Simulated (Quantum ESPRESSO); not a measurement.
# EuAl2Ge2 with and without spin polarisation

Aim: the moments that EuAl2Ge2 holds when they start parallel.

Program: Quantum ESPRESSO 7.5. Level of theory: PBE; plane waves with SSSP 1.3 efficiency PBE potentials, no spin-orbit coupling. Results are calculated unless marked as measured.

## 1. The structure

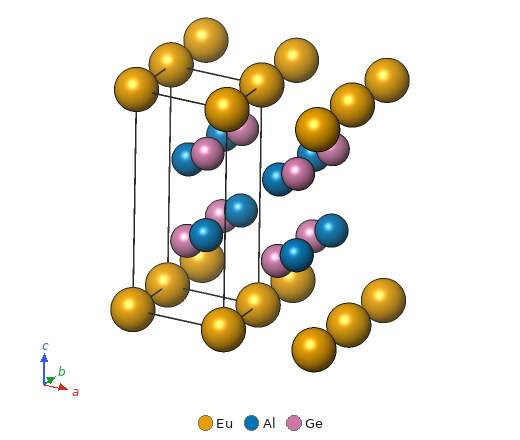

Start, viewed slightly off an axis; europium orange, aluminium blue, germanium pink. 2×2×1 cells are drawn. Some periodic images of atoms are drawn too.

The cell comes from the Crystallography Open Database.

## 2. Run 1, typed as ferro +

The signs are those of the starting moments on the seeded atoms, the atoms that are given a moment.

pw.in

```
&CONTROL
  calculation = 'scf'
  prefix = 'pwscf'
  outdir = './tmp'
  pseudo_dir = './pseudo'
  disk_io = 'nowf'
  tprnfor = .true.
  tstress = .true.
/
&SYSTEM
  ibrav = 0
  nat = 5
  ntyp = 3
  ecutwfc = 50
  ecutrho = 400
  nbnd = 39
  occupations = 'smearing'
  smearing = 'fd'
  degauss = 0.00734986
  nspin = 2
  starting_magnetization(1) = 0.4118
  starting_magnetization(2) = 0
  starting_magnetization(3) = 0
/
&ELECTRONS
  conv_thr = 1d-08
  electron_maxstep = 150
  mixing_beta = 0.3
/
ATOMIC_SPECIES
Eu    151.9640 Eu.paw.z_17.atompaw.wentzcovitch.v1.2.upf
Al     26.9815 Al.pbe-n-kjpaw_psl.1.0.0.UPF
Ge     72.6300 ge_pbe_v1.4.uspp.F.UPF
CELL_PARAMETERS bohr
   7.9633058892    0.0000000000    0.0000000000
  -3.9816529446    6.8964251980    0.0000000000
   0.0000000000    0.0000000000   13.8327952323
ATOMIC_POSITIONS crystal
Eu      0.0000000000    0.0000000000    0.0000000000
Al      0.3333333333    0.6666666667    0.6383000000
Al      0.6666666667    0.3333333333    0.3617000000
Ge      0.3333333333    0.6666666667    0.2684000000
Ge      0.6666666667    0.3333333333    0.7316000000
K_POINTS automatic
8 8 4 0 0 0
```

Started as:

```console
$ OMP_NUM_THREADS=1 mpirun -n 4 pw.x -nk 4 -in pw.in > pw.out
```

The log of the run:

```text
Program PWSCF v.7.5 starts

     file Eu.paw.z_17.atompaw.wentzcovitch.v1.2.upf: wavefunction(s)  6S 0P 5D 0D 4F 0F renormalized
     file Al.pbe-n-kjpaw_psl.1.0.0.UPF: wavefunction(s)  3S 3P renormalized
     Message from routine setup:
     using ibrav=0 with symmetry is DISCOURAGED, use correct ibrav instead

     K-points division:     npool     =       4
     Subspace diagonalization in iterative solution of the eigenvalue problem:

     G-vector sticks info
     --------------------
     sticks:   dense  smooth     PW     G-vecs:    dense   smooth      PW
     Sum        1759     859    253               102635    36153    5721

     Using Slab Decomposition

     bravais-lattice index     =            0
     lattice parameter (alat)  =       7.9633  a.u.
     unit-cell volume          =     759.6742 (a.u.)^3
     number of atoms/cell      =            5
     number of atomic types    =            3
     number of electrons       =        51.00
     number of Kohn-Sham states=           39
     kinetic-energy cutoff     =      50.0000  Ry
     charge density cutoff     =     400.0000  Ry
     scf convergence threshold =      1.0E-08
     mixing beta               =       0.3000
     number of iterations used =            8  plain     mixing
     Exchange-correlation=  SLA  PW   PBX  PBC
                           (   1   4   3   4   0   0   0)

     celldm(1)=   7.963306  celldm(2)=   0.000000  celldm(3)=   0.000000
     celldm(4)=   0.000000  celldm(5)=   0.000000  celldm(6)=   0.000000

     crystal axes: (cart. coord. in units of alat)
               a(1) = (   1.000000   0.000000   0.000000 )
               a(2) = (  -0.500000   0.866025   0.000000 )
               a(3) = (   0.000000   0.000000   1.737067 )

     reciprocal axes: (cart. coord. in units 2 pi/alat)
               b(1) = (  1.000000  0.577350 -0.000000 )
               b(2) = (  0.000000  1.154701  0.000000 )
               b(3) = (  0.000000 -0.000000  0.575683 )

     PseudoPot. # 1 for Eu read from file:
     Eu.paw.z_17.atompaw.wentzcovitch.v1.2.upf
     Pseudo is Projector augmented-wave + core cor, Zval = 17.0
     Generated using ATOMPAW code
     Shape of augmentation charge: BESSEL
     Using radial grid of 1109 points,  8 beta functions with:
                l(1) =   0
                l(2) =   0
                l(3) =   1
                l(4) =   1
                l(5) =   2
                l(6) =   2
                l(7) =   3
                l(8) =   3
     Q(r) pseudized with 0 coefficients

     PseudoPot. # 2 for Al read from file:
     Al.pbe-n-kjpaw_psl.1.0.0.UPF
     Pseudo is Projector augmented-wave + core cor, Zval =  3.0
     Generated using "atomic" code by A. Dal Corso  v.5.1
     Shape of augmentation charge: PSQ
     Using radial grid of 1135 points,  6 beta functions with:
                l(1) =   0
                l(2) =   0
                l(3) =   1
                l(4) =   1
                l(5) =   2
                l(6) =   2
     Q(r) pseudized with 0 coefficients

     PseudoPot. # 3 for Ge read from file:
     ge_pbe_v1.4.uspp.F.UPF
     Pseudo is Ultrasoft + core correction, Zval = 14.0
     Generated by new atomic code, or converted to UPF format
     Using radial grid of  873 points,  6 beta functions with:
                l(1) =   0
                l(2) =   0
                l(3) =   1
                l(4) =   1
                l(5) =   2
                l(6) =   2
     Q(r) pseudized with  8 coefficients,  rinner =    1.400   1.400   1.400
                                                       1.400   1.400

     atomic species   valence    mass     pseudopotential
     Eu               17.00   151.96400     Eu( 1.00)
     Al                3.00    26.98150     Al( 1.00)
     Ge               14.00    72.63000     Ge( 1.00)

     Starting magnetic structure
     atomic species   magnetization
     Eu              0.412
     Al              0.000
     Ge              0.000

     12 Sym. Ops., with inversion, found

   Cartesian axes

     site n.     atom                  positions (alat units)
         1        Eu     tau(   1) = (   0.0000000   0.0000000   0.0000000  )
         2        Al     tau(   2) = (  -0.0000000   0.5773503   1.1087698  )
         3        Al     tau(   3) = (   0.5000000   0.2886751   0.6282971  )
         4        Ge     tau(   4) = (  -0.0000000   0.5773503   0.4662288  )
         5        Ge     tau(   5) = (   0.5000000   0.2886751   1.2708382  )

     number of k points=    35  Fermi-Dirac smearing, width (Ry)=  0.0073
                       cart. coord. in units 2pi/alat
        k(    1) = (   0.0000000   0.0000000   0.0000000), wk =   0.0039062
        k(    2) = (   0.0000000   0.0000000   0.1439208), wk =   0.0078125
        k(    3) = (   0.0000000   0.0000000  -0.2878415), wk =   0.0039062
        k(    4) = (   0.0000000   0.1443376   0.0000000), wk =   0.0234375
        k(    5) = (   0.0000000   0.1443376   0.1439208), wk =   0.0234375
        [... 30 further k-points ...]

     Dense  grid:   102635 G-vectors     FFT dimensions: (  54,  54,  90)

     Smooth grid:    36153 G-vectors     FFT dimensions: (  36,  36,  64)

     Generating pointlists ...
     new r_m :   0.3061 (alat units)  2.4377 (a.u.) for type    1
     new r_m :   0.2474 (alat units)  1.9698 (a.u.) for type    2
     new r_m :   0.2474 (alat units)  1.9698 (a.u.) for type    3

     Initial potential from superposition of free atoms

     starting charge      50.9890, renormalised to      51.0000
     Starting wfcs are   58 randomized atomic wfcs
     Checking if some PAW data can be deallocated...

     Self-consistent Calculation

     iteration #  1     ecut=    50.00 Ry     beta= 0.30
     Davidson diagonalization with overlap
     ethr =  1.00E-02,  avg # of iterations =  3.5

     total energy              =   -1148.20626279 Ry
     estimated scf accuracy    <       1.41284831 Ry

     total magnetization       =     6.67 Bohr mag/cell
     absolute magnetization    =     6.85 Bohr mag/cell

     iteration #  2     ecut=    50.00 Ry     beta= 0.30
     Davidson diagonalization with overlap
     ethr =  2.77E-03,  avg # of iterations =  5.0

     total energy              =   -1146.89241794 Ry
     estimated scf accuracy    <      32.99805569 Ry

     total magnetization       =     0.86 Bohr mag/cell
     absolute magnetization    =     0.89 Bohr mag/cell

     iteration #  3     ecut=    50.00 Ry     beta= 0.30
     Davidson diagonalization with overlap
     ethr =  2.77E-03,  avg # of iterations =  3.2

     total energy              =   -1148.97645935 Ry
     estimated scf accuracy    <       0.33611411 Ry

     total magnetization       =     7.10 Bohr mag/cell
     absolute magnetization    =     7.44 Bohr mag/cell

     [... further iterations left out ...]

     iteration # 13     ecut=    50.00 Ry     beta= 0.30
     Davidson diagonalization with overlap
     ethr =  1.77E-08,  avg # of iterations =  1.0

     total energy              =   -1149.00961172 Ry
     estimated scf accuracy    <       0.00000193 Ry

     total magnetization       =     6.85 Bohr mag/cell
     absolute magnetization    =     7.06 Bohr mag/cell

     iteration # 14     ecut=    50.00 Ry     beta= 0.30
     Davidson diagonalization with overlap
     ethr =  3.78E-09,  avg # of iterations =  1.5

     total energy              =   -1149.00961194 Ry
     estimated scf accuracy    <       0.00000005 Ry

     total magnetization       =     6.85 Bohr mag/cell
     absolute magnetization    =     7.05 Bohr mag/cell

     iteration # 15     ecut=    50.00 Ry     beta= 0.30
     Davidson diagonalization with overlap
     ethr =  9.59E-11,  avg # of iterations =  3.8

     total energy              =   -1149.00961196 Ry
     estimated scf accuracy    <       0.00000001 Ry

     total magnetization       =     6.85 Bohr mag/cell
     absolute magnetization    =     7.05 Bohr mag/cell

     iteration # 16     ecut=    50.00 Ry     beta= 0.30
     Davidson diagonalization with overlap
     ethr =  2.01E-11,  avg # of iterations =  2.6

     Magnetic moment per site  (integrated on atomic sphere of radius R)
     atom   1 (R=0.306)  charge= 14.8553  magn=  6.6840
     atom   2 (R=0.247)  charge=  1.1328  magn= -0.0063
     atom   3 (R=0.247)  charge=  1.1328  magn= -0.0063
     atom   4 (R=0.247)  charge= 12.0641  magn= -0.0255
     atom   5 (R=0.247)  charge= 12.0641  magn= -0.0255

     End of self-consistent calculation

     [... lines left out ...]
     the Fermi energy is     9.2083 ev

!    total energy              =   -1149.00961197 Ry
     estimated scf accuracy    <          1.3E-10 Ry
     smearing contrib. (-TS)   =      -0.00681688 Ry
     internal energy E=F+TS    =   -1149.00279509 Ry

     The total energy is F=E-TS. E is the sum of the following terms:
     one-electron contribution =    -395.15054021 Ry
     hartree contribution      =     239.53362403 Ry
     xc contribution           =    -143.06604386 Ry
     ewald contribution        =    -324.05511814 Ry
     one-center paw contrib.   =    -526.26471690 Ry

     total magnetization       =     6.85 Bohr mag/cell
     absolute magnetization    =     7.06 Bohr mag/cell

     convergence has been achieved in  16 iterations

     Forces acting on atoms (cartesian axes, Ry/au):

     atom    1 type  1   force =    -0.00000000    0.00000000    0.00000000
     atom    2 type  2   force =     0.00000000   -0.00000000   -0.01254788
     atom    3 type  2   force =     0.00000000    0.00000000    0.01254788
     atom    4 type  3   force =    -0.00000000   -0.00000000   -0.00331055
     atom    5 type  3   force =     0.00000000    0.00000000    0.00331055

     Total force =     0.018353     Total SCF correction =     0.000005

     Computing stress (Cartesian axis) and pressure

          total   stress  (Ry/bohr**3)                   (kbar)     P=       -2.43
   0.00007792   0.00000000   0.00000000           11.46        0.00        0.00
   0.00000000   0.00007792   0.00000000            0.00       11.46        0.00
   0.00000000   0.00000000  -0.00020534            0.00        0.00      -30.21

=------------------------------------------------------------------------------=
   JOB DONE.
=------------------------------------------------------------------------------=
```

Run time: 3.1 min. Hardware: 4 MPI ranks of Intel Xeon Platinum 8488C (Sapphire Rapids), shared host; peak memory 1.6 GiB.

Spin moment in the atom's sphere by atom:

```
atom  spin moment in the atom's sphere (μB)
 Eu1                                   6.68
 Al2                                  -0.01
 Al3                                  -0.01
 Ge4                                  -0.03
 Ge5                                  -0.03
```

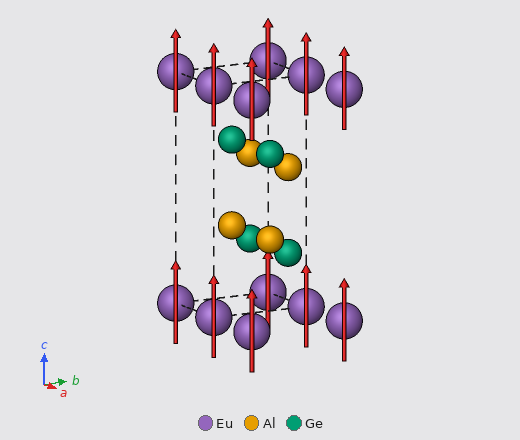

Spin moment in the atom's sphere as arrows, the longest 6.68 μB. Up and down stand for the sign. Arrows give size and sign along the axis of quantisation, drawn up and down the page. 2×1×1 cells are drawn. Some periodic images of atoms are drawn too.

Numbers from this step:

- smearing term TS: 0.09275 eV
- pressure: -0.2427 GPa
- magnetization: 6.849 μB
- absolute magnetization: 7.055 μB
- final state: ferromagnetic

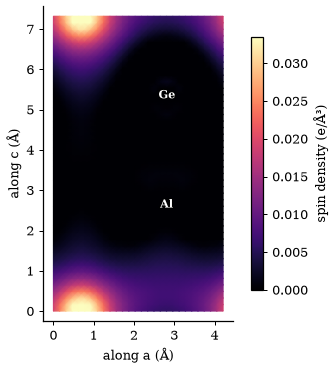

Spin density in the ac plane at fractional y = 0.333, with atoms of Al and Ge within 0.2 Å of it.

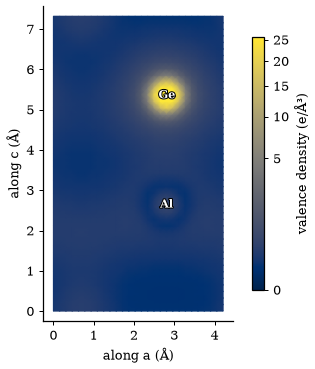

Valence density in the ac plane at fractional y = 0.333, with atoms of Al and Ge within 0.2 Å of it. It is the smooth field of the valence electrons, not physical close to the nuclei. The colour scale is stretched toward low values.

## 3. Start 2: no spin polarisation

pw.in, as its differences from that of step 2:

```diff
@@ -15,3 +15,3 @@
   ecutrho = 400
-  nbnd = 39
+  nbnd = 35
   occupations = 'smearing'
@@ -19,6 +19,2 @@
   degauss = 0.00734986
-  nspin = 2
-  starting_magnetization(1) = 0.4118
-  starting_magnetization(2) = 0
-  starting_magnetization(3) = 0
 /
```

The log of the run:

```text
[banner, memory and clock lines left out]
Program PWSCF v.7.5 starts

     file Eu.paw.z_17.atompaw.wentzcovitch.v1.2.upf: wavefunction(s)  6S 0P 5D 0D 4F 0F renormalized
     file Al.pbe-n-kjpaw_psl.1.0.0.UPF: wavefunction(s)  3S 3P renormalized
     Message from routine setup:
     using ibrav=0 with symmetry is DISCOURAGED, use correct ibrav instead

     bravais-lattice index     =            0
     lattice parameter (alat)  =       7.9633  a.u.
     unit-cell volume          =     759.6742 (a.u.)^3
     number of atoms/cell      =            5
     number of atomic types    =            3
     number of electrons       =        51.00
     number of Kohn-Sham states=           35
     kinetic-energy cutoff     =      50.0000  Ry
     charge density cutoff     =     400.0000  Ry
     scf convergence threshold =      1.0E-08
     mixing beta               =       0.3000
     number of iterations used =            8  plain     mixing
     Exchange-correlation=  SLA  PW   PBX  PBC
                           (   1   4   3   4   0   0   0)

     celldm(1)=   7.963306  celldm(2)=   0.000000  celldm(3)=   0.000000
     celldm(4)=   0.000000  celldm(5)=   0.000000  celldm(6)=   0.000000

     crystal axes: (cart. coord. in units of alat)
               a(1) = (   1.000000   0.000000   0.000000 )
               a(2) = (  -0.500000   0.866025   0.000000 )
               a(3) = (   0.000000   0.000000   1.737067 )

     reciprocal axes: (cart. coord. in units 2 pi/alat)
               b(1) = (  1.000000  0.577350 -0.000000 )
               b(2) = (  0.000000  1.154701  0.000000 )
               b(3) = (  0.000000 -0.000000  0.575683 )

     PseudoPot. # 1 for Eu read from file:
     Eu.paw.z_17.atompaw.wentzcovitch.v1.2.upf
     Pseudo is Projector augmented-wave + core cor, Zval = 17.0

     PseudoPot. # 2 for Al read from file:
     Al.pbe-n-kjpaw_psl.1.0.0.UPF
     Pseudo is Projector augmented-wave + core cor, Zval =  3.0

     PseudoPot. # 3 for Ge read from file:
     ge_pbe_v1.4.uspp.F.UPF
     Pseudo is Ultrasoft + core correction, Zval = 14.0

     atomic species   valence    mass     pseudopotential
     Eu               17.00   151.96400     Eu( 1.00)
     Al                3.00    26.98150     Al( 1.00)
     Ge               14.00    72.63000     Ge( 1.00)

     12 Sym. Ops., with inversion, found

   Cartesian axes

     site n.     atom                  positions (alat units)
         1        Eu     tau(   1) = (   0.0000000   0.0000000   0.0000000  )
         2        Al     tau(   2) = (  -0.0000000   0.5773503   1.1087698  )
         3        Al     tau(   3) = (   0.5000000   0.2886751   0.6282971  )
         4        Ge     tau(   4) = (  -0.0000000   0.5773503   0.4662288  )
         5        Ge     tau(   5) = (   0.5000000   0.2886751   1.2708382  )

     number of k points=    35  Fermi-Dirac smearing, width (Ry)=  0.0073
                       cart. coord. in units 2pi/alat
        k(    1) = (   0.0000000   0.0000000   0.0000000), wk =   0.0078125
        k(    2) = (   0.0000000   0.0000000   0.1439208), wk =   0.0156250
        k(    3) = (   0.0000000   0.0000000  -0.2878415), wk =   0.0078125
        k(    4) = (   0.0000000   0.1443376   0.0000000), wk =   0.0468750
        k(    5) = (   0.0000000   0.1443376   0.1439208), wk =   0.0468750
        [... 30 further k-points ...]

     Dense  grid:   102635 G-vectors     FFT dimensions: (  54,  54,  90)

     Smooth grid:    36153 G-vectors     FFT dimensions: (  36,  36,  64)

     Initial potential from superposition of free atoms

     starting charge      50.9890, renormalised to      51.0000
     Starting wfcs are   58 randomized atomic wfcs
     Checking if some PAW data can be deallocated...

     Self-consistent Calculation

     iteration #  1     ecut=    50.00 Ry     beta= 0.30
     Davidson diagonalization with overlap
     ethr =  1.00E-02,  avg # of iterations =  2.2

     total energy              =   -1140.99490347 Ry
     estimated scf accuracy    <      11.67901036 Ry

     iteration #  2     ecut=    50.00 Ry     beta= 0.30
     Davidson diagonalization with overlap
     ethr =  1.00E-02,  avg # of iterations =  5.9

     total energy              =   -1150.44073780 Ry
     estimated scf accuracy    <      61.93802072 Ry

     [... further iterations left out ...]

     iteration # 26     ecut=    50.00 Ry     beta= 0.30
     Davidson diagonalization with overlap
     ethr =  1.87E-10,  avg # of iterations =  2.0

     total energy              =   -1148.52159135 Ry
     estimated scf accuracy    <       0.00000001 Ry

     iteration # 27     ecut=    50.00 Ry     beta= 0.30
     Davidson diagonalization with overlap
     ethr =  2.46E-11,  avg # of iterations =  2.1

     End of self-consistent calculation

     [... lines left out ...]
     the Fermi energy is     9.2904 ev

!    total energy              =   -1148.52159135 Ry
     estimated scf accuracy    <          2.5E-09 Ry
     smearing contrib. (-TS)   =      -0.06554847 Ry
     internal energy E=F+TS    =   -1148.45604288 Ry

     The total energy is F=E-TS. E is the sum of the following terms:
     one-electron contribution =    -394.19803338 Ry
     hartree contribution      =     238.75477444 Ry
     xc contribution           =    -141.97235617 Ry
     ewald contribution        =    -324.05511814 Ry
     one-center paw contrib.   =    -526.98530963 Ry

     convergence has been achieved in  27 iterations

     Forces acting on atoms (cartesian axes, Ry/au):

     atom    1 type  1   force =    -0.00000000    0.00000000    0.00000000
     atom    2 type  2   force =     0.00000000    0.00000000   -0.00769643
     atom    3 type  2   force =     0.00000000    0.00000000    0.00769643
     atom    4 type  3   force =     0.00000000    0.00000000   -0.01056811
     atom    5 type  3   force =     0.00000000    0.00000000    0.01056811

     Total force =     0.018489     Total SCF correction =     0.000231

     Computing stress (Cartesian axis) and pressure

          total   stress  (Ry/bohr**3)                   (kbar)     P=      -20.57
  -0.00002240  -0.00000000   0.00000000           -3.30       -0.00        0.00
  -0.00000000  -0.00002240  -0.00000000           -0.00       -3.30       -0.00
   0.00000000  -0.00000000  -0.00037473            0.00       -0.00      -55.13
```

Elapsed: 2.3 min, on 4 MPI ranks; peak memory 1.4 GiB.

Read from the output:

| Property | Result |
| --- | --- |
| smearing term TS | 0.8918 eV |
| pressure | -2.057 GPa |
| final state | non-magnetic (no spin polarisation) |

## 4. Energies of the orders

An order is kept where moments of 0.15 μB or more survive with the typed signs; meshes match where a doubled cell samples the same k points as the first cell.

Orders:

```
               start    final state  typed order kept  energy over the lowest (meV a seeded atom)  largest site moment (μB)  net moment (μB a cell of the first run)  mesh matched  CPU time (s)
             ferro +  ferromagnetic               yes                                           0                     6.684                                    6.849           yes           749
no spin polarisation   non-magnetic                 -                                        6640                         0                                        0           yes         548.6
```

## 5. Outcome

| Property | Result |
| --- | --- |
| state found | ferromagnetic (from ferro +) |
| largest site moment | 6.68 μB |
| state without moments | 6640 meV a seeded atom higher |

No opposed start was run, so this says nothing of the order that the crystal takes. The 4f shell is half filled, so the spin-only picture is fair. Without a U the 4f states are treated as itinerant, which they seldom are. Energies are free energies at an electronic temperature of 1160 K, which lowers moments and differences where the moments are itinerant.

[Logs and program files are shortened in this print: banners, set-up blocks, solver, clock and traceback lines can be left out without a mark of their own.]

[Logs are printed without paths, hosts, clocks, repeated set-up lines and the standing remarks that a program may print on its own settings, such as how far it seeks lower states.]

[Hosts, paths, dates, database ids (printed as entryN), source tags and the programs' standing remarks are cut or masked in the printed files.]

[Where a cell is said to come from a database of computed structures, the database is the Materials Project.]
